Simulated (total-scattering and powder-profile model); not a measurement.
# G(r) of Ti₂O₃ with X-rays and with neutrons

Ti₂O₃ in the orthorhombic space group Pnma; a = 7.829 Å, b = 2.838 Å and c = 8.145 Å (computed by DFT). Both functions were computed from this structure, cut at Q = 24 Å⁻¹.

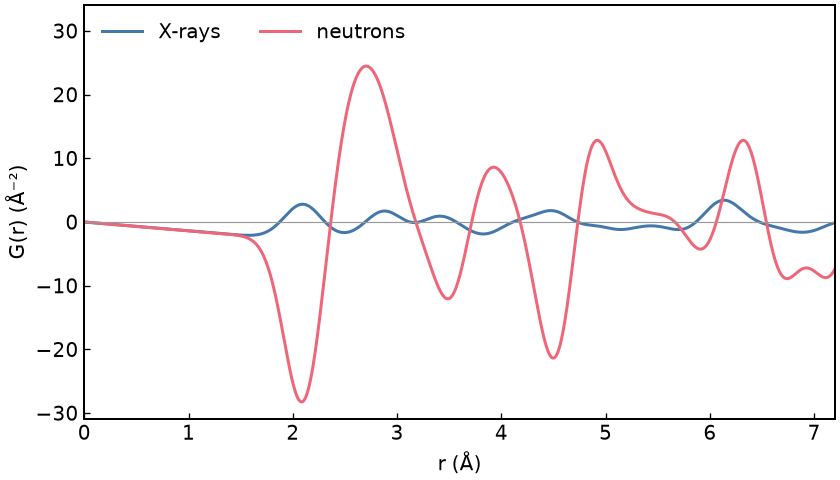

Every pair of atoms contributes at the same distance to both curves, but not with the same weight, since it counts by the product of what both atoms scatter. O–O pairs, nearest at 2.40 Å, have a weight of 0.35 with X-rays and 7.59 with neutrons (1 would be a pair of average scatterers). X-rays weigh atoms by their electrons (Ti 22 and O 8), neutrons by nuclear scattering lengths (Ti −3.4 fm and O 5.8 fm). The structure is taken as given: this run doesn't tell whether it is the form that the compound takes at room conditions.
